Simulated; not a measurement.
## V_F in MgF2 (P4_2/mnm), charge −1

How does the lattice of MgF2 (P4_2/mnm) respond to V_F at charge −1, and which states lie at the filling edge? The model is a cell of 36 host atoms with 1 F taken out.

Method: plane-wave PAW DFT, PBEsol; relaxation and single points of a defect supercell at fixed charge in a uniform background.

## Step 1: The starting structure

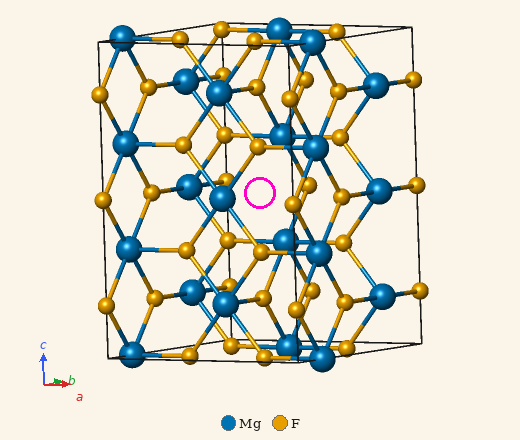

The cell as given, from a free direction (magnesium blue, fluorine orange). A ring marks the centre wherever it is empty. Some periodic images of atoms are drawn too.

The cell holds 35 atoms: 12 Mg and 23 F. Cell: a = 6.561 Å, b = 6.561 Å, c = 9.191 Å, α = 90.0°, β = 90.0°, γ = 90.0°. It derives from MgF2 (space group P4_2/mnm). Nearest the centre at fractional (0.500, 0.303, 0.500): Mg14 at 1.99 Å, Mg16 at 2.00 Å, Mg27 at 2.00 Å, F20 at 2.58 Å, F17 at 2.82 Å, F22 at 2.82 Å, F28 at 2.82 Å, F33 at 2.82 Å. The cell carries charge −1.

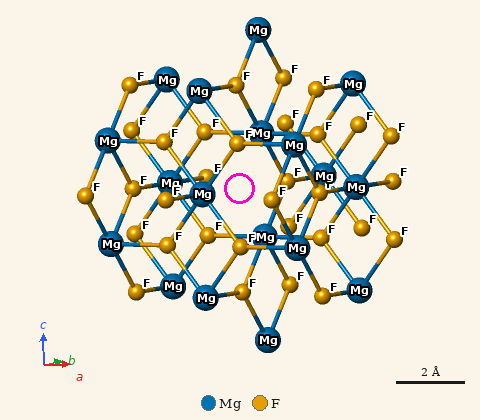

The atoms within 5 Å of the centre. A ring marks the centre wherever it is empty.

The host's dielectric constants go in as inputs: (2.03, 2.03, 2.06) for the electrons alone, (5.73, 5.73, 4.84) with the ions, from a response run on this crystal (DFPT, PBEsol) at that run's own cell.

The cell's shortest repeat is 6.6 Å.

## Step 2: Relaxing the atoms, PBEsol

Random displacements of about 0.05 Å break the site symmetry at the start, so that the relaxation can reach a distorted minimum if there is one. Forces are taken at one point at (¼, ¼, ¼). The cell holds 1 electron more than the neutral one, with a uniform background that keeps it neutral on the whole.

Contents of qm1.relax/input.yaml:

```yaml
crystal:
  lattice:
    - [4.63936861, 4.63936861, 0.0]
    - [-4.63936861, 4.63936861, 0.0]
    - [0.0, 0.0, 9.19092355]
  atoms:
    - { symbol: Mg, position: [0.0, 0.5, 0.16666667] }
    - { symbol: Mg, position: [0.5, 0.0, 0.16666667] }
    - { symbol: Mg, position: [0.0, 0.0, 0.0] }
    - { symbol: Mg, position: [0.5, 0.5, 0.0] }
    - { symbol: F, position: [0.19653738, 0.5, 0.0] }
    - { symbol: F, position: [0.69653738, 0.0, 0.0] }
    - { symbol: F, position: [0.0, 0.19653738, 0.16666667] }
    - { symbol: F, position: [0.5, 0.69653738, 0.16666667] }
    - { symbol: F, position: [0.30346262, 0.0, 0.0] }
    - { symbol: F, position: [0.80346262, 0.5, 0.0] }
    - { symbol: F, position: [0.0, 0.80346262, 0.16666667] }
    - { symbol: F, position: [0.5, 0.30346262, 0.16666667] }
    - { symbol: Mg, position: [0.0, 0.5, 0.5] }
    - { symbol: Mg, position: [0.5, 0.0, 0.5] }
    - { symbol: Mg, position: [0.0, 0.0, 0.33333333] }
    - { symbol: Mg, position: [0.5, 0.5, 0.33333333] }
    - { symbol: F, position: [0.19653738, 0.5, 0.33333333] }
    - { symbol: F, position: [0.69653738, 0.0, 0.33333333] }
    - { symbol: F, position: [0.0, 0.19653738, 0.5] }
    - { symbol: F, position: [0.5, 0.69653738, 0.5] }
    - { symbol: F, position: [0.30346262, 0.0, 0.33333333] }
    - { symbol: F, position: [0.80346262, 0.5, 0.33333333] }
    - { symbol: F, position: [0.0, 0.80346262, 0.5] }
    - { symbol: Mg, position: [0.0, 0.5, 0.83333333] }
    - { symbol: Mg, position: [0.5, 0.0, 0.83333333] }
    - { symbol: Mg, position: [0.0, 0.0, 0.66666667] }
    - { symbol: Mg, position: [0.5, 0.5, 0.66666667] }
    - { symbol: F, position: [0.19653738, 0.5, 0.66666667] }
    - { symbol: F, position: [0.69653738, 0.0, 0.66666667] }
    - { symbol: F, position: [0.0, 0.19653738, 0.83333333] }
    - { symbol: F, position: [0.5, 0.69653738, 0.83333333] }
    - { symbol: F, position: [0.30346262, 0.0, 0.66666667] }
    - { symbol: F, position: [0.80346262, 0.5, 0.66666667] }
    - { symbol: F, position: [0.0, 0.80346262, 0.83333333] }
    - { symbol: F, position: [0.5, 0.30346262, 0.83333333] }
  host:
    repeats: [1, 1, 3]
    atoms:
      - { symbol: Mg, position: [0.0, 0.5, 0.5] }
      - { symbol: Mg, position: [0.5, 0.0, 0.5] }
      # ... 10 more atoms of the perfect host
total_charge: -1
basis:
  ecutwfc: 420
  xc_grid: 2
hamiltonian:
  xc: pbesol
  pseudopotentials: { kind: paw, paw: { folder: soft_1 }, xc_functional: pbe }
kpoints:
  mp_grid: { grid: [1, 1, 1], shift: [0.25, 0.25, 0.25] }
scf:
  occupations: { method: fixed }
  max_iter: 80
output:
  forces: true
  charged_corrections:
    epsilon: [2.03, 2.03, 2.06]
    static_epsilon: [5.73, 5.73, 4.84]
    defect_position: [0.5, 0.303463, 0.5]
relax:
  f_tol: 0.02
  max_steps: 80
  random_displacement: { amplitude: 0.05, seed: 1210 }
checkpoint:
  write: "../qm1.relax.run"
  compress: false
  write_wavefunctions: true
  write_every: 100000
```

Command:

```bash
$ dft run input.yaml --threads 4 --pin off --max-ram 7536MiB --backend cpu --events-out ev --progress --plain --runs-dir out
```

Numbers of over 12 decimals in the logs are rounded to 6 here.

What it wrote:

```text
[... repeated set-up lines and file paths are left out, and long positions are rounded to six places ...]
Engine: dft, aarch64-unknown-linux-gnu
Pseudopotentials: kind: paw
Pseudopotential: Mg, paw, valence charge 10, recommended cutoff 420 eV (normal), soft_1/Mg.paw
Pseudopotential: F, paw, valence charge 7, recommended cutoff 420 eV (normal), soft_1/F.paw
Functional definition: PBEsol
  exchange = pbesol_x
  correlation = pbesol_c
Crystal: 35 atoms, lattice volume = 395.646 Å³
Basis set: ecut = 420 eV, 7731 PW (Γ), exchange–correlation on 90×90×128 points (8 copies of the dense FFT grid, shifted against one another)
Bands: 176, of which v1, the nominal top of the filled ones, is band 141 counted from 1 (140 counted from 0)
Symmetry: 1 space group operations
k-points: 1
Non-local potential: Mg, projectors of the file, l = 0: 3, l = 1: 2, l = 2: 1
Non-local potential: F, projectors of the file, l = 0: 2, l = 1: 2, l = 2: 1
PAW form: soft (Blöchl's): semilocal exchange-correlation on the pseudo side does not see the compensation charge
PAW frozen core: Mg, regenerated for the run's functional, and the local potential with it (the file was generated under x = pbe(κ = 0.804, μ = 0.219515), c = pbe(β = 0.066725))
PAW frozen core: F, regenerated for the run's functional, and the local potential with it (the file was generated under x = pbe(κ = 0.804, μ = 0.219515), c = pbe(β = 0.066725))
PAW one-centre angular grid: Mg, 110 points (default); XC on 64 Gauss nodes
PAW one-centre angular grid: F, 110 points (default); XC on 64 Gauss nodes
Initial density: superposition of atomic densities (chi_scale 0.1, normalization cell, long waves kept (reshape's long-wave potential 0.43 eV rms))
Initial wavefunctions: pseudopotential atomic-orbital guess
Functional: x = pbesol(κ = 0.804, μ = 0.123457), c = pbesol(β = 0.046)
SCF iter   1: F=—  HF=-41417.219444 eV  |F-HF|=—  |Δ(HF+E_count)|=         —  Δρ=1.22e-1  dr2=4.47e1  ethr=3.10e-3  ⟨swp⟩=4.0  Hψ=525  notcnv=0  defer=32
preconditioner: auto → Resta (q_TF=auto, 2.579 Å⁻¹)  ε∞=3.0  [insulator: Δε(μ)=3.311 eV  Ē_g=17.859 eV  n_scr=122 (ndim 8)  ℏωp=25.5 eV  f_vac=0.007  ε∞_Penn≈3.0]
SCF iter   2: F=—  HF=-41404.042348 eV  |F-HF|=—  |Δ(HF+E_count)|=    1.32e1  Δρ=4.62e-2  dr2=8.27e0  ethr=3.10e-3  ⟨swp⟩=3.0  Hψ=326  notcnv=0  defer=33
SCF iter   3: F=—  HF=-41402.449080 eV  |F-HF|=—  |Δ(HF+E_count)|=    1.59e0  Δρ=1.88e-2  dr2=1.77e0  ethr=2.93e-3  ⟨swp⟩=3.0  Hψ=324  notcnv=0  defer=28
SCF iter   4: F=—  HF=-41402.032676 eV  |F-HF|=—  |Δ(HF+E_count)|=   4.16e-1  Δρ=3.78e-3  dr2=8.33e-2  ethr=6.28e-4  ⟨swp⟩=3.0  Hψ=331  notcnv=0  defer=32
SCF iter   5: F=—  HF=-41402.026090 eV  |F-HF|=—  |Δ(HF+E_count)|=   6.59e-3  Δρ=1.34e-3  dr2=8.18e-3  ethr=2.95e-5  ⟨swp⟩=3.0  Hψ=320  notcnv=0  defer=33
SCF iter   6: F=—  HF=-41402.027897 eV  |F-HF|=—  |Δ(HF+E_count)|=   1.81e-3  Δρ=6.04e-4  dr2=1.01e-3  ethr=2.90e-6  ⟨swp⟩=2.0  Hψ=220  notcnv=0  defer=33
SCF iter   7: F=—  HF=-41402.028460 eV  |F-HF|=—  |Δ(HF+E_count)|=   5.63e-4  Δρ=4.69e-4  dr2=4.84e-4  ethr=3.59e-7  ⟨swp⟩=2.0  Hψ=252  notcnv=0  defer=33
SCF iter   8: F=-41402.028415 eV  HF=-41402.028404 eV  |F-HF|=1.09e-5  |Δ(HF+E_count)|=   5.55e-5  Δρ=5.25e-5  dr2=7.29e-6  ethr=3.55e-9  ⟨swp⟩=3.0  Hψ=655  notcnv=0
SCF 1 converged in 8 iterations: F = -41402.028415 eV  dr2 = 7.29e-6
  greatest PAW one-centre occupation: 1.000 electrons in one spin orbital (limit 2), on the Mg atom at site 3 (counted from 0), in its partial waves of l = 0
relax step   1: F+E_penalty+E_count = -41402.02841501 eV  Δ(F+E_penalty+E_count) = +0.000e0 eV  max|allowed force component| = 1.395e0 eV/Å  Δτ_max = 0.0000 Å  (8 SCF iters, dr2 threshold 1.00e-5 eV, accepted)
[... the SCF cycles and remarks between the steps are left out from here to the last step ...]
relax step   2: F+E_penalty+E_count = -41402.50246761 eV  Δ(F+E_penalty+E_count) = -4.741e-1 eV  max|allowed force component| = 1.066e0 eV/Å  Δτ_max = 0.0642 Å  (6 SCF iters, dr2 threshold 1.00e-4 eV, accepted)
relax step   3: F+E_penalty+E_count = -41402.94626035 eV  Δ(F+E_penalty+E_count) = -4.438e-1 eV  max|allowed force component| = 3.030e-1 eV/Å  Δτ_max = 0.2000 Å  (6 SCF iters, dr2 threshold 7.10e-5 eV, accepted)
relax step   4: F+E_penalty+E_count = -41402.97559120 eV  Δ(F+E_penalty+E_count) = -2.933e-2 eV  max|allowed force component| = 1.567e-1 eV/Å  Δτ_max = 0.0759 Å  (5 SCF iters, dr2 threshold 7.41e-6 eV, accepted)
relax step   5: F+E_penalty+E_count = -41402.98218879 eV  Δ(F+E_penalty+E_count) = -6.598e-3 eV  max|allowed force component| = 1.480e-2 eV/Å  Δτ_max = 0.0191 Å  (5 SCF iters, dr2 threshold 1.98e-6 eV, accepted)
iter 1 solved again at ethr=4.65e-10 eV; its pass at ethr=3.10e-3 eV (dr2=1.31e-6 eV) is discarded
SCF iter   1: F=—  HF=-41402.981797 eV  |F-HF|=—  |Δ(HF+E_count)|=         —  Δρ=2.61e-5  dr2=1.35e-6  ethr=4.65e-10  ⟨swp⟩=2.0  Hψ=494  notcnv=0  defer=28
SCF iter   2: F=—  HF=-41402.982189 eV  |F-HF|=—  |Δ(HF+E_count)|=   3.92e-4  Δρ=1.31e-5  dr2=3.50e-7  ethr=4.65e-10  ⟨swp⟩=3.0  Hψ=354  notcnv=0  defer=28
SCF iter   3: F=—  HF=-41402.982189 eV  |F-HF|=—  |Δ(HF+E_count)|=   7.54e-8  Δρ=6.91e-6  dr2=1.04e-7  ethr=3.55e-11  ⟨swp⟩=4.0  Hψ=555  notcnv=0
SCF iter   4: F=-41402.982189 eV  HF=-41402.982189 eV  |F-HF|=7.82e-9  |Δ(HF+E_count)|=   7.71e-8  Δρ=2.47e-6  dr2=1.28e-8  ethr=3.55e-11  ⟨swp⟩=3.0  Hψ=462  notcnv=0
SCF 6 converged in 4 iterations: F = -41402.982189 eV  dr2 = 1.28e-8
relax step   6: F+E_penalty+E_count = -41402.98218931 eV  Δ(F+E_penalty+E_count) = -5.169e-7 eV  max|allowed force component| = 1.470e-2 eV/Å  Δτ_max = 0.0000 Å  (4 SCF iters, accepted)
NSCF: frozen V_eff on 1 k-points
the band table was solved once a step of the walk had ended and its energy, with any forces and stress, was formed, with the checks that follow a solve (808 applications of the Hamiltonian). They found nothing against the state; [...]
SCF converged after 4 iterations
Free energy (F): -41402.982189 eV
Harris-Foulkes:  -41402.982189 eV  (|F-HF|=7.82e-9)
Internal energy: -41402.982189 eV  (E = F + TS)
E sigma→0 (E₀):  -41402.982189 eV
Fermi energy:    7.495138 eV
--- Per-component energies (eV) ---
  E_band       = -4961.947784
  E_kinetic    = 5433.999886
  E_local      = -33065.923496  (includes V_loc(G=0)·N_el)
  E_nonlocal   = 4359.646948
  E_hartree    = 11593.311007
  E_xc         = -2084.383255
  E_vxc        = -2692.573719  (∫ρ·V_xc dr)
  E_paw        = -8039.714991  (= ΣΔE_a)
  E_vpaw       = -2183.727912  (= ΣTr[D̂ρ^β])
  E_aug_tail   = 0.014508  (compensation charges beyond the density's cutoff)
  E_ewald      = -19601.615326
  E_core_change = 1.682529  (= ΣΔE_core)
  E_smearing   = -0.000000  (= −TS)
  E_closure    = -0.000000  (closes the sum)
  E_deformation_potential = -12.604413  (in the stress; not in F)
  Σ components = -41402.982189   (vs F -41402.982189, Δ=0.00e0)
--- Forces (eV/Å), atoms counted from 1 ---
  atom   1  Mg    -0.00885934     0.00239303     0.00210047
  atom   2  Mg    -0.00137198     0.00248470    -0.00249190
  atom   3  Mg     0.00310777    -0.00270487     0.00094505
  atom   4  Mg     0.00566549    -0.00731737    -0.00196233
  atom   5  F     -0.00169465    -0.00463073     0.00178109
  atom   6  F      0.00503991     0.00057221    -0.00199626
  atom   7  F      0.00319893    -0.00200199     0.00404274
  atom   8  F     -0.00727160     0.00878377     0.00518293
  atom   9  F     -0.00106163    -0.00797472    -0.00190206
  atom  10  F      0.00407206     0.00311060     0.00026410
  atom  11  F     -0.00009125     0.00143967    -0.00239290
  atom  12  F      0.00492488    -0.00011717     0.01039972
  atom  13  Mg    -0.00618643     0.00649483    -0.00767590
  atom  14  Mg    -0.00713800     0.00563201     0.00980158
  atom  15  Mg     0.00461916    -0.00126736     0.00250474
  atom  16  Mg    -0.00046773     0.00726509    -0.00584719
  atom  17  F     -0.00367074    -0.00804477     0.00736376
  atom  18  F     -0.00480364    -0.00368263     0.01038772
  atom  19  F     -0.00974202     0.01008758    -0.00332379
  atom  20  F      0.01469440    -0.01253388    -0.00014062
  atom  21  F     -0.00251820     0.00215518     0.00319865
  atom  22  F      0.00935558     0.00040290     0.00704703
  atom  23  F      0.00182544    -0.00059973    -0.00237840
  atom  24  Mg    -0.00138810    -0.00208042     0.00106861
  atom  25  Mg     0.00005303    -0.00208224    -0.00335244
  atom  26  Mg     0.01081630    -0.00441147     0.00754687
  atom  27  Mg     0.00036723     0.00415773    -0.00923228
  atom  28  F     -0.00411608    -0.00696385     0.00033264
  atom  29  F      0.00099024     0.00104420    -0.01276832
  atom  30  F      0.00267352    -0.00074478    -0.00745155
  atom  31  F     -0.01068099     0.00975033     0.00322912
  atom  32  F     -0.00294922    -0.00154155    -0.00933478
  atom  33  F      0.00310718    -0.00027818     0.00215773
  atom  34  F     -0.00375037     0.00462912    -0.00299924
  atom  35  F      0.00320406    -0.00144198    -0.00412758
  max |Σ_I F_I| component: 4.68e-5 eV/Å
--- Charged-cell corrections in eV (Makov–Payne, q = -1.000 e, ε = [5.730, 5.730, 4.840]) ---
  F (periodic)     = -41402.982189  (uncorrected; the corrections below are reported, never added to it)
  E_corr1          = +0.480009  (monopole, q²α_M/2ε̄L, of the cell on which ε is isotropic)
  F Makov-Payne    = -41402.502180  (F + E_corr1; no measured alignment; for a localised charge, not one spread in a band: unchecked)
  no potential alignment in this run, which stands beside a crystal: run the host's input off dft write-host-input, and read the two finished runs by dft place-levels (neither reads a slab, a wire or a sheet, whose cell leaves a vacuum)
--- Band table (eV) ---
  k-point 0: bands = ["-68.7077", "-68.6160", "-68.6149", "-68.5936", [... 168 left out ...] "17.2270", "17.4011", "17.4635", "17.5822"]
--- Relaxed structure (6 steps of the walk, 6 accepted, 0 SCFs on fresh bases) ---
  F+E_penalty+E_count = -41402.98218931 eV   max|allowed force component| = 1.470e-2 eV/Å
  atoms:
    - { symbol: Mg, position: [0.000261, 0.502138, 0.166751] }
    - { symbol: Mg, position: [0.500045, -0.006061, 0.168494] }
    - { symbol: Mg, position: [8.014292780799965e-5, 0.001929, 0.000722] }
    - { symbol: Mg, position: [0.500214, 0.498239, 0.000771] }
    - { symbol: F, position: [0.195726, 0.500205, 0.000614] }
    - { symbol: F, position: [0.696909, -0.005694, 0.000826] }
    - { symbol: F, position: [-0.000105, 0.198116, 0.165649] }
    - { symbol: F, position: [0.499691, 0.690296, 0.167654] }
    - { symbol: F, position: [0.303281, -0.005095, 0.000799] }
    - { symbol: F, position: [0.804660, 0.500813, 0.000686] }
    - { symbol: F, position: [0.000372, 0.805064, 0.164163] }
    - { symbol: F, position: [0.500191, 0.298295, 0.162134] }
    - { symbol: Mg, position: [4.355844400455444e-5, 0.499479, 0.500711] }
    - { symbol: Mg, position: [0.500041, 0.038428, 0.500636] }
    - { symbol: Mg, position: [7.427413904101854e-5, -0.000982, 0.333824] }
    - { symbol: Mg, position: [0.500070, 0.486150, 0.345737] }
    - { symbol: F, position: [0.192967, 0.506478, 0.330364] }
    - { symbol: F, position: [0.701204, -0.004404, 0.328089] }
    - { symbol: F, position: [-0.000186, 0.195569, 0.500653] }
    - { symbol: F, position: [0.499643, 0.714974, 0.500773] }
    - { symbol: F, position: [0.299017, -0.004491, 0.328137] }
    - { symbol: F, position: [0.807253, 0.507198, 0.330214] }
    - { symbol: F, position: [0.000180, 0.804071, 0.500864] }
    - { symbol: Mg, position: [0.000263, 0.502427, 0.834561] }
    - { symbol: Mg, position: [0.500145, -0.005869, 0.833138] }
    - { symbol: Mg, position: [2.638338515775047e-5, -0.000482, 0.667560] }
    - { symbol: Mg, position: [0.500228, 0.486354, 0.656046] }
    - { symbol: F, position: [0.193066, 0.506243, 0.670903] }
    - { symbol: F, position: [0.701058, -0.004089, 0.673404] }
    - { symbol: F, position: [-0.000270, 0.198286, 0.835920] }
    - { symbol: F, position: [0.499927, 0.690355, 0.833689] }
    - { symbol: F, position: [0.299091, -0.003824, 0.673539] }
    - { symbol: F, position: [0.807486, 0.507115, 0.671095] }
    - { symbol: F, position: [0.000369, 0.805193, 0.837275] }
    - { symbol: F, position: [0.500409, 0.298415, 0.839289] }
```

It took 15 s on 4 threads of Arm Neoverse V1, shared host; peak memory 0.68 GiB; 55 s of CPU time.

The steps of the relaxation:

```csv
step,energy less that of the first step (eV),largest force component (eV/Å)
1,0.0000,1.3952
2,-0.4741,1.0661
3,-0.9178,0.3030
4,-0.9472,0.1567
5,-0.9538,0.0148
6,-0.9538,0.0147
```

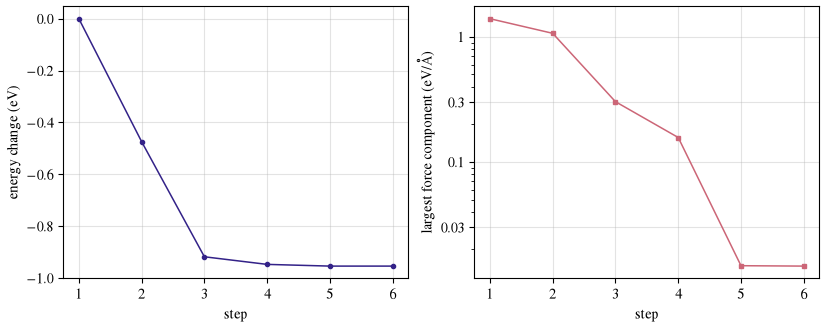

Energy and largest force along the relaxation.

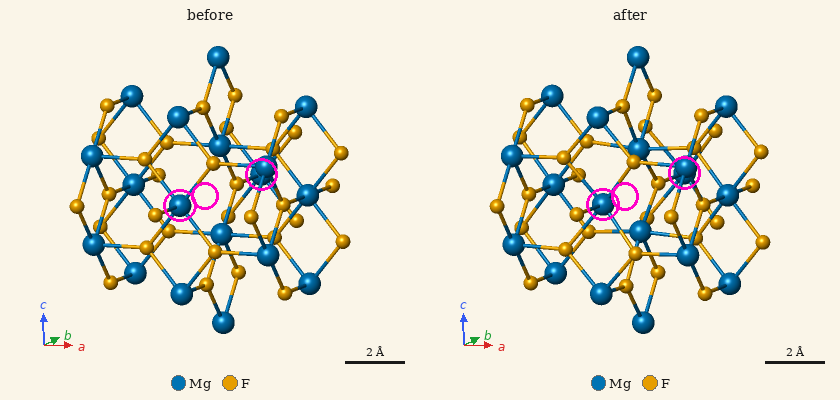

Before and after: the atoms that start within 5 Å of the centre. Mg14, which moves most, is ringed if it is among them. A ring with no atom in it marks the empty centre.

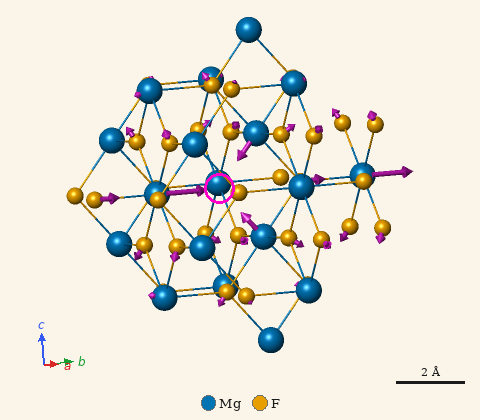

Displacements in the relaxation from the typed sites near the centre, exaggerated, the mean shift taken out; the longest in the cell stands for 0.25 Å. A ring marks the centre wherever it is empty.

The atoms that moved most (Å, from the sites as typed, ahead of the random displacement, the mean shift of all atoms taken out):

```csv
atom,dx,dy,dz,length
Mg14,-0.178,0.177,-0.001,0.251
Mg16,0.065,-0.065,0.107,0.141
Mg27,0.064,-0.063,-0.104,0.138
F20,-0.087,0.083,0.000,0.120
F18,0.042,0.000,-0.055,0.069
F21,0.000,-0.042,-0.055,0.069
F32,-0.002,-0.039,0.056,0.069
F29,0.040,0.001,0.055,0.068
```

The relaxed structure:

```xyz
35
Lattice="4.6394 4.6394 0.0000 -4.6394 4.6394 0.0000 0.0000 0.0000 9.1909" Properties=species:S:1:pos:R:3 pbc="T T T"
Mg   -2.3284    2.3308    1.5326
Mg    2.3480    2.2918    1.5486
Mg   -0.0086    0.0093    0.0066
Mg    0.0092    4.6322    0.0071
F    -1.4126    3.2287    0.0056
F     3.2596    3.2068    0.0076
F    -0.9196    0.9186    1.5225
F    -0.8843    5.5208    1.5409
F     1.4307    1.3834    0.0073
F     1.4097    6.0566    0.0063
F    -3.7333    3.7367    1.5088
F     0.9367    3.7045    1.4902
Mg   -2.3171    2.3175    4.6020
Mg    2.1416    2.4982    4.6013
Mg    0.0049   -0.0042    3.0682
Mg    0.0646    4.5754    3.1776
F    -1.4545    3.2450    3.0364
F     3.2736    3.2327    3.0154
F    -0.9082    0.9065    4.6015
F    -0.9990    5.6351    4.6026
F     1.4081    1.3664    3.0159
F     1.3921    6.0982    3.0350
F    -3.7295    3.7312    4.6034
Mg   -2.3297    2.3322    7.6704
Mg    2.3476    2.2931    7.6573
Mg    0.0024   -0.0021    6.1355
Mg    0.0644    4.5771    6.0297
F    -1.4529    3.2444    6.1662
F     3.2714    3.2335    6.1892
F    -0.9212    0.9187    7.6829
F    -0.8835    5.5222    7.6624
F     1.4053    1.3699    6.1904
F     1.3935    6.0989    6.1680
F    -3.7339    3.7373    7.6953
F     0.9371    3.7060    7.7138
```

The largest force component ends at 0.0147 eV/Å, within the tolerance of 0.02 eV/Å. The energy fell by 0.95 eV, counted from the randomly displaced start.

The atoms nearest to the centre after the run:

```csv
atom,distance (Å)
Mg14,1.739
Mg16,1.857
Mg27,1.870
F20,2.700
F17,2.875
F22,2.879
F28,2.880
F21,2.884
F18,2.884
F33,2.886
F32,2.889
F29,2.890
```

(Part 1 of 2 ends here.)

[Logs are printed without paths, hosts, clocks, repeated set-up lines and the standing remarks that a program may print on its own settings, such as how far it seeks lower states.]

[Hosts, paths, dates, database ids (printed as entryN), source tags and the programs' standing remarks are cut or masked in the printed files.]

[A defect's name tells the site on which it was built; relaxed atoms can leave that site.]

[For some hosts the program warned that the k-mesh of the response run may be too coarse for force constants and the static dielectric constant; such warnings are not shown here.]
